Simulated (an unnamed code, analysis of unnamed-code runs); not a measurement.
# MgB2C2 (Pnnm), nudged elastic band: V_Mg hop (2.8 Å) (q = −2)

Wanted: path and barrier of a jump of Mg in MgB2C2 (Pnnm) at charge −2. The case: V_Mg hop (2.8 Å), in a cell of 60 host atoms with 1 Mg taken out.

Method: plane-wave PAW DFT, PBEsol; nudged elastic band between two relaxed defect structures at fixed charge in a uniform background, in the unnamed code.

### 1. The structure

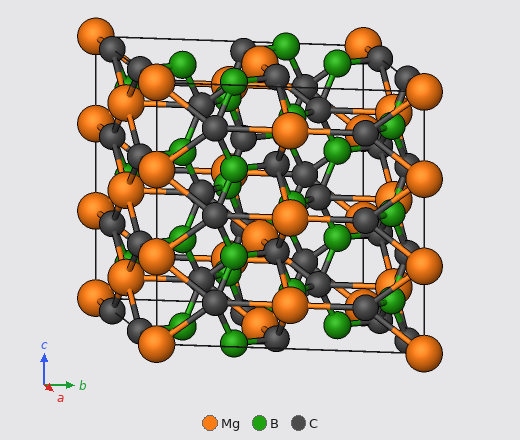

Start, viewed slightly off an axis; magnesium orange, boron green, carbon dark grey. Some periodic images of atoms are drawn too.

The cell holds 59 atoms: 11 Mg, 24 B and 24 C. Its edges and angles: a = 8.529 Å, b = 8.529 Å, c = 8.298 Å, α = 90.0°, β = 90.0°, γ = 65.6°. It derives from MgB2C2 (space group Pnnm). Nearest the centre at fractional (0.500, 0.500, 0.500): Mg24 at 1.38 Å, C35 at 1.87 Å, C34 at 1.87 Å, B25 at 2.01 Å, B28 at 2.01 Å, C59 at 2.76 Å, C56 at 2.76 Å, C40 at 2.76 Å. The cell carries charge −2.

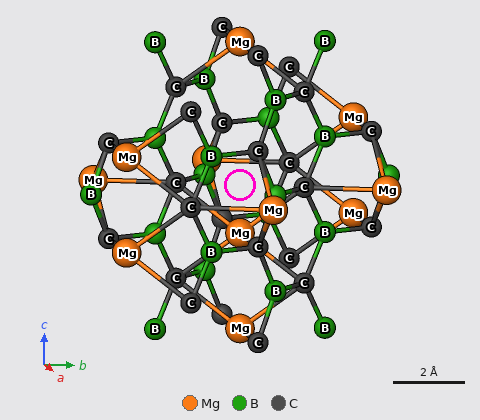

The atoms within 5 Å of the centre. A ring marks the middle of the ideal hop wherever no atom is near it.

The cell's shortest repeat is 8.3 Å.

### 2. Relaxation of the start point, charge −2

A barrier is counted from a minimum, so both ends are relaxed first. Small random displacements break the symmetry of the ideal sites, so that the defect can distort if it gains by it. The charge of −2 is set by the electron count, and a uniform background keeps the cell neutral.

File qm2.start/input.yaml:

```yaml
crystal:
  lattice:
    - [4.61704896, 7.1710112, 0.0]
    - [-4.61704896, 7.1710112, 0.0]
    - [0.0, 0.0, 8.29768847]
  atoms:
    - { symbol: Mg, position: [0.0, 0.5, 0.16666667] }
    - { symbol: Mg, position: [0.5, 0.0, 0.16666667] }
    - { symbol: Mg, position: [0.0, 0.0, 0.0] }
    - { symbol: Mg, position: [0.5, 0.5, 0.0] }
    - { symbol: B, position: [0.30686491, 0.42274145, 0.16666667] }
    - { symbol: B, position: [0.80686491, 0.92274145, 0.16666667] }
    - { symbol: B, position: [0.19313509, 0.07725855, 0.16666667] }
    - { symbol: B, position: [0.69313509, 0.57725855, 0.16666667] }
    - { symbol: B, position: [0.42274145, 0.80686491, 0.0] }
    - { symbol: B, position: [0.92274145, 0.30686491, 0.0] }
    - { symbol: B, position: [0.07725855, 0.69313509, 0.0] }
    - { symbol: B, position: [0.57725855, 0.19313509, 0.0] }
    - { symbol: C, position: [0.00257364, 0.21824658, 0.16666667] }
    - { symbol: C, position: [0.50257364, 0.71824658, 0.16666667] }
    - { symbol: C, position: [0.49742636, 0.28175342, 0.16666667] }
    - { symbol: C, position: [0.99742636, 0.78175342, 0.16666667] }
    - { symbol: C, position: [0.21824658, 0.50257364, 0.0] }
    - { symbol: C, position: [0.71824658, 0.00257364, 0.0] }
    - { symbol: C, position: [0.28175342, 0.99742636, 0.0] }
    - { symbol: C, position: [0.78175342, 0.49742636, 0.0] }
    - { symbol: Mg, position: [0.0, 0.5, 0.5] }
    - { symbol: Mg, position: [0.5, 0.0, 0.5] }
    - { symbol: Mg, position: [0.0, 0.0, 0.33333333] }
    - { symbol: Mg, position: [0.5, 0.5, 0.33333333] }
    - { symbol: B, position: [0.30686491, 0.42274145, 0.5] }
    - { symbol: B, position: [0.80686491, 0.92274145, 0.5] }
    - { symbol: B, position: [0.19313509, 0.07725855, 0.5] }
    - { symbol: B, position: [0.69313509, 0.57725855, 0.5] }
    - { symbol: B, position: [0.42274145, 0.80686491, 0.33333333] }
    - { symbol: B, position: [0.92274145, 0.30686491, 0.33333333] }
    - { symbol: B, position: [0.07725855, 0.69313509, 0.33333333] }
    - { symbol: B, position: [0.57725855, 0.19313509, 0.33333333] }
    - { symbol: C, position: [0.00257364, 0.21824658, 0.5] }
    - { symbol: C, position: [0.50257364, 0.71824658, 0.5] }
    - { symbol: C, position: [0.49742636, 0.28175342, 0.5] }
    - { symbol: C, position: [0.99742636, 0.78175342, 0.5] }
    - { symbol: C, position: [0.21824658, 0.50257364, 0.33333333] }
    - { symbol: C, position: [0.71824658, 0.00257364, 0.33333333] }
    - { symbol: C, position: [0.28175342, 0.99742636, 0.33333333] }
    - { symbol: C, position: [0.78175342, 0.49742636, 0.33333333] }
    - { symbol: Mg, position: [0.0, 0.5, 0.83333333] }
    - { symbol: Mg, position: [0.5, 0.0, 0.83333333] }
    - { symbol: Mg, position: [0.0, 0.0, 0.66666667] }
    - { symbol: B, position: [0.30686491, 0.42274145, 0.83333333] }
    - { symbol: B, position: [0.80686491, 0.92274145, 0.83333333] }
    - { symbol: B, position: [0.19313509, 0.07725855, 0.83333333] }
    - { symbol: B, position: [0.69313509, 0.57725855, 0.83333333] }
    - { symbol: B, position: [0.42274145, 0.80686491, 0.66666667] }
    - { symbol: B, position: [0.92274145, 0.30686491, 0.66666667] }
    - { symbol: B, position: [0.07725855, 0.69313509, 0.66666667] }
    - { symbol: B, position: [0.57725855, 0.19313509, 0.66666667] }
    - { symbol: C, position: [0.00257364, 0.21824658, 0.83333333] }
    - { symbol: C, position: [0.50257364, 0.71824658, 0.83333333] }
    - { symbol: C, position: [0.49742636, 0.28175342, 0.83333333] }
    - { symbol: C, position: [0.99742636, 0.78175342, 0.83333333] }
    - { symbol: C, position: [0.21824658, 0.50257364, 0.66666667] }
    - { symbol: C, position: [0.71824658, 0.00257364, 0.66666667] }
    - { symbol: C, position: [0.28175342, 0.99742636, 0.66666667] }
    - { symbol: C, position: [0.78175342, 0.49742636, 0.66666667] }
total_charge: -2
basis:
  ecutwfc: 420
  xc_grid: 2
hamiltonian:
  xc: pbesol
kpoints:
  mp_grid: { grid: [1, 1, 1] }
scf:
  occupations: { method: fixed }
  max_iter: 80
output:
  forces: true
relax:
  f_tol: 0.02
  max_steps: 70
  random_displacement: { amplitude: 0.03, seed: 7189 }
```

Launch:

```sh
$ dft run input.yaml --threads 4 --pin off --max-ram 7536MiB --backend cpu --events-out ev --progress --plain --runs-dir out
```

Numbers of over 12 decimals in the logs are rounded to 6 here.

Output:

```text
[... repeated set-up lines and file paths are left out, and long positions are rounded to six places ...]
The last accepted step is kept in <dir> (removed where the run ends without a failure and the disk answers)
Engine: dft, x86_64-unknown-linux-gnu
Pseudopotentials: kind: paw
Pseudopotential: Mg, paw, valence charge 10, recommended cutoff 420 eV (normal), Mg.paw
Pseudopotential: B, paw, valence charge 3, recommended cutoff 420 eV (normal), B.paw
Pseudopotential: C, paw, valence charge 4, recommended cutoff 420 eV (normal), C.paw
Functional definition: PBEsol
  exchange = pbesol_x
  correlation = pbesol_c
Crystal: 59 atoms, lattice volume = 549.455 Å³
Basis set: ecut = 420 eV, 10723 PW (Γ), exchange–correlation on 120×120×120 points (8 copies of the dense FFT grid, shifted against one another)
Bands: 199, of which v1, the nominal top of the filled ones, is band 140 counted from 1 (139 counted from 0)
Symmetry: 1 space group operations
k-points: 1
Non-local potential: Mg, projectors of the file, l = 0: 3, l = 1: 2, l = 2: 1
Non-local potential: B, projectors of the file, l = 0: 2, l = 1: 2, l = 2: 1
Non-local potential: C, projectors of the file, l = 0: 2, l = 1: 2, l = 2: 1
PAW form: soft (Blöchl's): semilocal exchange-correlation on the pseudo side does not see the compensation charge
PAW frozen core: Mg, regenerated for the run's functional, and the local potential with it (the file was generated under x = pbe(κ = 0.804, μ = 0.219515), c = pbe(β = 0.066725))
PAW frozen core: B, regenerated for the run's functional, and the local potential with it (the file was generated under x = pbe(κ = 0.804, μ = 0.219515), c = pbe(β = 0.066725))
PAW frozen core: C, regenerated for the run's functional, and the local potential with it (the file was generated under x = pbe(κ = 0.804, μ = 0.219515), c = pbe(β = 0.066725))
PAW one-centre angular grid: Mg, 110 points (default); XC on 64 Gauss nodes
PAW one-centre angular grid: B, 110 points (default); XC on 64 Gauss nodes
PAW one-centre angular grid: C, 110 points (default); XC on 64 Gauss nodes
Initial density: superposition of atomic densities (neutral atoms scaled as one to the charged cell's electrons: chi_scale 0, normalization atom), corrected by the library's trained network
Initial wavefunctions: pseudopotential atomic-orbital guess
Functional: x = pbesol(κ = 0.804, μ = 0.123457), c = pbesol(β = 0.046)
SCF iter   1: F=—  HF=-30607.481243 eV  |F-HF|=—  |Δ(HF+E_count)|=         —  Δρ=1.64e-2  dr2=1.38e0  ethr=1.77e-3  ⟨swp⟩=5.0  Hψ=619  notcnv=0  defer=57
preconditioner: auto → Resta (q_TF=auto, 2.438 Å⁻¹)  ε∞=4.2  [insulator: Δε(μ)=1.249 eV  Ē_g=12.296 eV  n_scr=148 (ndim 8)  ℏωp=22.0 eV  f_vac=0.007  ε∞_Penn≈4.2]
SCF iter   2: F=—  HF=-30607.070489 eV  |F-HF|=—  |Δ(HF+E_count)|=   4.11e-1  Δρ=7.77e-3  dr2=2.90e-1  ethr=4.93e-4  ⟨swp⟩=2.0  Hψ=337  notcnv=0  defer=57
SCF iter   3: F=—  HF=-30606.978452 eV  |F-HF|=—  |Δ(HF+E_count)|=   9.20e-2  Δρ=1.83e-3  dr2=2.62e-2  ethr=1.03e-4  ⟨swp⟩=2.0  Hψ=276  notcnv=0  defer=37
automatic band count: iteration 3 solves 179 bands in place of 199: the levels show a gap, and the empty bands left out lie too high to hold charge; the band table lists the bands solved (type scf.n_extra_bands for more)
SCF iter   4: F=—  HF=-30606.973209 eV  |F-HF|=—  |Δ(HF+E_count)|=   5.24e-3  Δρ=5.03e-4  dr2=2.10e-3  ethr=9.36e-6  ⟨swp⟩=2.0  Hψ=287  notcnv=0  defer=37
SCF iter   5: F=—  HF=-30606.973156 eV  |F-HF|=—  |Δ(HF+E_count)|=   5.27e-5  Δρ=1.85e-4  dr2=1.79e-4  ethr=7.51e-7  ⟨swp⟩=2.0  Hψ=260  notcnv=0  defer=37
SCF iter   6: F=—  HF=-30606.973246 eV  |F-HF|=—  |Δ(HF+E_count)|=   9.03e-5  Δρ=4.46e-5  dr2=1.47e-5  ethr=6.40e-8  ⟨swp⟩=2.0  Hψ=235  notcnv=0  defer=37
SCF iter   7: F=-30606.973251 eV  HF=-30606.973250 eV  |F-HF|=5.96e-7  |Δ(HF+E_count)|=   3.85e-6  Δρ=1.57e-5  dr2=1.57e-6  ethr=3.57e-9  ⟨swp⟩=4.0  Hψ=556  notcnv=0
SCF 1 converged in 7 iterations: F = -30606.973251 eV  dr2 = 1.57e-6
  greatest PAW one-centre occupation: 1.000 electrons in one spin orbital (limit 2), on the Mg atom at site 20 (counted from 0), in its partial waves of l = 0
relax step   1: F+E_penalty+E_count = -30606.97325060 eV  Δ(F+E_penalty+E_count) = +0.000e0 eV  max|allowed force component| = 2.161e0 eV/Å  Δτ_max = 0.0000 Å  (7 SCF iters, dr2 threshold 1.00e-5 eV, accepted)
[... the SCF cycles and remarks between the steps are left out from here to the last step ...]
relax step   2: F+E_penalty+E_count = -30607.92148450 eV  Δ(F+E_penalty+E_count) = -9.482e-1 eV  max|allowed force component| = 1.061e0 eV/Å  Δτ_max = 0.0972 Å  (5 SCF iters, dr2 threshold 1.00e-4 eV, accepted)
relax step   3: F+E_penalty+E_count = -30608.20249800 eV  Δ(F+E_penalty+E_count) = -2.810e-1 eV  max|allowed force component| = 1.141e-1 eV/Å  Δτ_max = 0.0849 Å  (5 SCF iters, dr2 threshold 7.03e-5 eV, accepted)
relax step   4: F+E_penalty+E_count = -30608.20989052 eV  Δ(F+E_penalty+E_count) = -7.393e-3 eV  max|allowed force component| = 1.722e-2 eV/Å  Δτ_max = 0.0122 Å  (5 SCF iters, dr2 threshold 8.14e-7 eV, accepted)
iter 1 solved again at ethr=1.04e-10 eV; its pass at ethr=3.10e-3 eV (dr2=2.90e-7 eV) is discarded
SCF iter   1: F=—  HF=-30608.209960 eV  |F-HF|=—  |Δ(HF+E_count)|=         —  Δρ=6.17e-6  dr2=2.90e-7  ethr=1.04e-10  ⟨swp⟩=1.0  Hψ=382  notcnv=0  defer=36
automatic band count: iteration 1 solves 179 bands in place of 199: the levels show a gap, and the empty bands left out lie too high to hold charge; the band table lists the bands solved (type scf.n_extra_bands for more)
SCF iter   2: F=—  HF=-30608.209891 eV  |F-HF|=—  |Δ(HF+E_count)|=   6.90e-5  Δρ=3.73e-6  dr2=1.09e-7  ethr=1.04e-10  ⟨swp⟩=2.0  Hψ=286  notcnv=0  defer=36
SCF iter   3: F=-30608.209891 eV  HF=-30608.209891 eV  |F-HF|=9.64e-10  |Δ(HF+E_count)|=   1.22e-8  Δρ=8.98e-7  dr2=8.01e-9  ethr=3.57e-11  ⟨swp⟩=4.0  Hψ=469  notcnv=0
SCF 5 converged in 3 iterations: F = -30608.209891 eV  dr2 = 8.01e-9
relax step   5: F+E_penalty+E_count = -30608.20989059 eV  Δ(F+E_penalty+E_count) = -6.086e-8 eV  max|allowed force component| = 1.719e-2 eV/Å  Δτ_max = 0.0000 Å  (3 SCF iters, accepted)
SCF converged after 3 iterations
Free energy (F): -30608.209891 eV
Harris-Foulkes:  -30608.209891 eV  (|F-HF|=9.64e-10)
Internal energy: -30608.209891 eV  (E = F + TS)
E sigma→0 (E₀):  -30608.209891 eV
Fermi energy:    7.846102 eV
--- Per-component energies (eV) ---
  E_band       = -3419.037508
  E_kinetic    = 4230.698451
  E_local      = -21776.546614  (includes V_loc(G=0)·N_el)
  E_nonlocal   = 1985.627709
  E_hartree    = 7721.231023
  E_xc         = -2266.016167
  E_vxc        = -2797.321531  (∫ρ·V_xc dr)
  E_paw        = -7185.065499  (= ΣΔE_a)
  E_vpaw       = -503.961670  (= ΣTr[D̂ρ^β])
  E_aug_tail   = 0.000121  (compensation charges beyond the density's cutoff)
  E_ewald      = -13319.645874
  E_core_change = 1.506960  (= ΣΔE_core)
  E_smearing   = -0.000000  (= −TS)
  E_closure    = 0.000000  (closes the sum)
  E_deformation_potential = -32.315333  (in the stress; not in F)
  Σ components = -30608.209891   (vs F -30608.209891, Δ=0.00e0)
--- Forces (eV/Å), atoms counted from 1 ---
  atom   1  Mg    -0.00139488    -0.00220893     0.00103358
  atom   2  Mg     0.00091387     0.00066035    -0.00073991
  [... 21 atoms left out ...]
  atom  24  Mg     0.00224343     0.00141447    -0.00237696
  atom  25  B      0.01006760    -0.00556693    -0.00517971
  [... 2 atoms left out ...]
  atom  28  B     -0.00733892     0.01133702    -0.00642451
  [... 5 atoms left out ...]
  atom  34  C      0.00013231    -0.00644286     0.00043826
  atom  35  C     -0.00215898     0.00569458     0.00175488
  [... 1 atom left out ...]
  atom  37  C      0.00164035    -0.00786458     0.00263618
  [... 2 atoms left out ...]
  atom  40  C     -0.00232502     0.00664463     0.00454379
  [... 7 atoms left out ...]
  atom  48  B      0.00298461     0.00940434     0.00350417
  [... 7 atoms left out ...]
  atom  56  C     -0.00100638     0.00959266     0.00365049
  [... 2 atoms left out ...]
  atom  59  C      0.00257615    -0.00356916     0.00022447
  max |Σ_I F_I| component: 1.18e-5 eV/Å
--- Relaxed structure (5 steps of the walk, 5 accepted, 0 SCFs on fresh bases) ---
  F+E_penalty+E_count = -30608.20989059 eV   max|allowed force component| = 1.719e-2 eV/Å
  atoms:
    - { symbol: Mg, position: [-0.000239, 0.500152, 0.167254] }
    - { symbol: Mg, position: [0.499801, 0.000150, 0.167271] }
    [... 21 atoms left out ...]
    - { symbol: Mg, position: [0.499581, 0.500244, 0.352554] }
    - { symbol: B, position: [0.301889, 0.430054, 0.503655] }
    [... 2 atoms left out ...]
    - { symbol: B, position: [0.697510, 0.570107, 0.503679] }
    [... 5 atoms left out ...]
    - { symbol: C, position: [0.512344, 0.718501, 0.500430] }
    - { symbol: C, position: [0.487161, 0.281807, 0.500419] }
    [... 1 atom left out ...]
    - { symbol: C, position: [0.214346, 0.508694, 0.334407] }
    [... 2 atoms left out ...]
    - { symbol: C, position: [0.785105, 0.491556, 0.334409] }
    [... 7 atoms left out ...]
    - { symbol: B, position: [0.433720, 0.797278, 0.667268] }
    [... 7 atoms left out ...]
    - { symbol: C, position: [0.209374, 0.504362, 0.667241] }
    [... 2 atoms left out ...]
    - { symbol: C, position: [0.790001, 0.495810, 0.667276] }
```

Wall time 6.6 s (4 threads of Intel Xeon Platinum 8488C (Sapphire Rapids), shared host); peak memory 0.67 GiB; 20 s of CPU time.

Step by step:

| step | energy less that of the first step (eV) | largest force component (eV/Å) |
| --- | --- | --- |
| 1 | 0.0000 | 2.1614 |
| 2 | -0.9482 | 1.0609 |
| 3 | -1.2292 | 0.1141 |
| 4 | -1.2366 | 0.0172 |
| 5 | -1.2366 | 0.0172 |

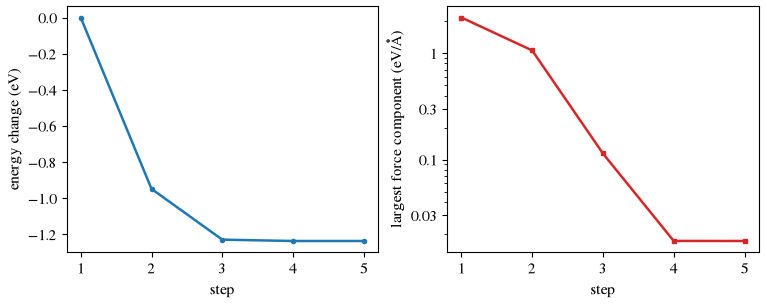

Energy and largest force along the relaxation.

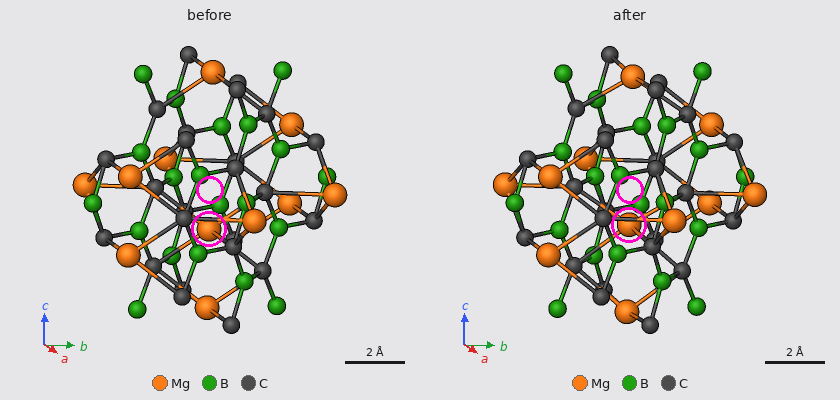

Before and after: the atoms that start within 5 Å of the centre. Mg24, which moves most, is ringed if it is among them. A ring with no atom in it marks the middle of the ideal hop.

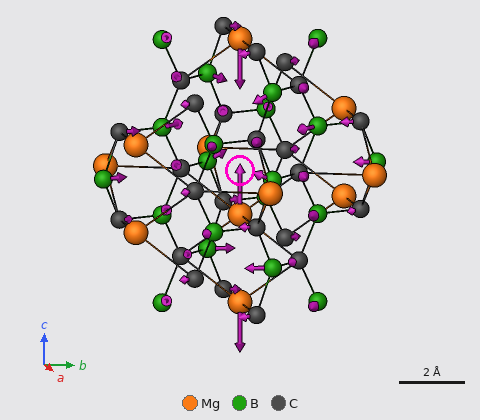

Displacements in the relaxation from the typed sites near the centre, exaggerated, the mean shift taken out; the longest in the cell stands for 0.15 Å. A ring marks the middle of the ideal hop wherever no atom is near it.

The atoms that moved most (Å, from the sites as typed, ahead of the random displacement, the mean shift of all atoms taken out):

| atom | dx | dy | dz | length |
| --- | --- | --- | --- | --- |
| Mg24 | -0.001 | -0.001 | 0.154 | 0.154 |
| Mg4 | 0.000 | 0.000 | -0.154 | 0.154 |
| B51 | -0.097 | -0.010 | 0.000 | 0.097 |
| B48 | 0.097 | 0.011 | 0.000 | 0.097 |
| C35 | -0.046 | -0.073 | -0.002 | 0.086 |
| C34 | 0.046 | 0.072 | -0.001 | 0.086 |
| B29 | 0.072 | 0.046 | 0.007 | 0.086 |
| C54 | -0.046 | -0.072 | 0.002 | 0.086 |

Neighbours of Mg24 at the end:

| atom | distance (Å) |
| --- | --- |
| C34 | 2.269 |
| C35 | 2.270 |
| B25 | 2.368 |
| B28 | 2.369 |
| B29 | 2.404 |
| B32 | 2.405 |
| C37 | 2.408 |
| C14 | 2.409 |
| C15 | 2.409 |
| C40 | 2.410 |

This step gave:

```yaml
free_energy: -30608.2099 eV
largest_move_from_the_ideal_geometry_of_this_structure_a_common_shift_of_the_far_atoms_taken_out: 0.1559 Å
```

The relaxation gained 1.237 eV and ended with a largest force component of 0.017 eV/Å.

(Part 1 of 4 ends here.)

[Logs are printed without paths, hosts, clocks, repeated set-up lines and the standing remarks that a program may print on its own settings, such as how far it seeks lower states.]

[Hosts, paths, dates, database ids (printed as entryN), source tags and the programs' standing remarks are cut or masked in the printed files.]
